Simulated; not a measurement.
# Which band structure is which?

ZnO and ZnS in one structure type (P6₃mc), both computed with r²SCAN. They differ in one element alone, O and S, which stand in one column of the periodic table. Each panel has its zero at its own valence-band top.

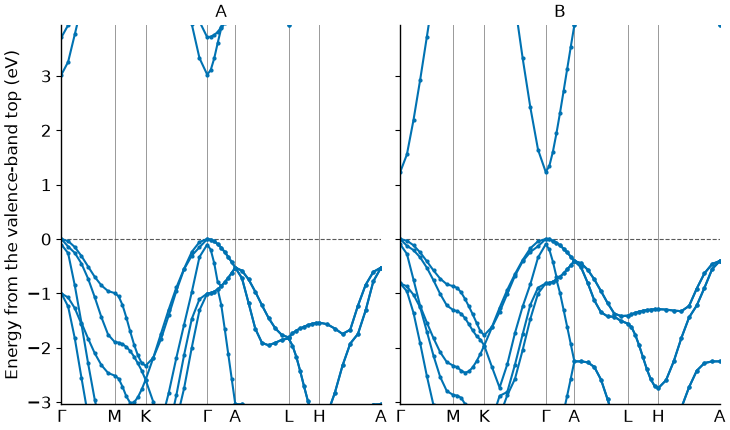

**Which panel shows which compound? The gap rises down the column in these runs.**

A is ZnS and B is ZnO.

| compound | a (Å) | gap on the path (eV) | kind | valence top | conduction bottom |
| --- | --- | --- | --- | --- | --- |
| ZnO | 3.24 | 1.23 | direct | Γ | Γ |
| ZnS | 3.74 | 3.03 | direct | Γ | Γ |

Both gaps are direct on this path.

Measured cost of the runs behind these results (r2SCAN, 4 atoms), on shared hosts:

| run | formula | k-mesh | cutoff | dense mesh | hardware | wall time |
| --- | --- | --- | --- | --- | --- | --- |
| SCF, dense-mesh levels and bands, from a saved state | ZnO | 9×9×4 | 600 eV | 18×18×8 | 4 threads of Intel Xeon at 2.50GHz (Skylake/Cascade Lake) | 36 s |
| SCF | ZnS | 9×9×6 | 500 eV | – | 2 threads of Intel Xeon at 2.60GHz (Ice Lake) | 7 s |
| SCF, dense-mesh levels and bands, from a saved state | ZnS | 9×9×6 | 500 eV | 18×18×8 | 2 threads of Intel Xeon at 2.60GHz (Ice Lake) | 22 s |

Each time is that of one step. Some steps read the files of earlier runs, which need not all be listed here.
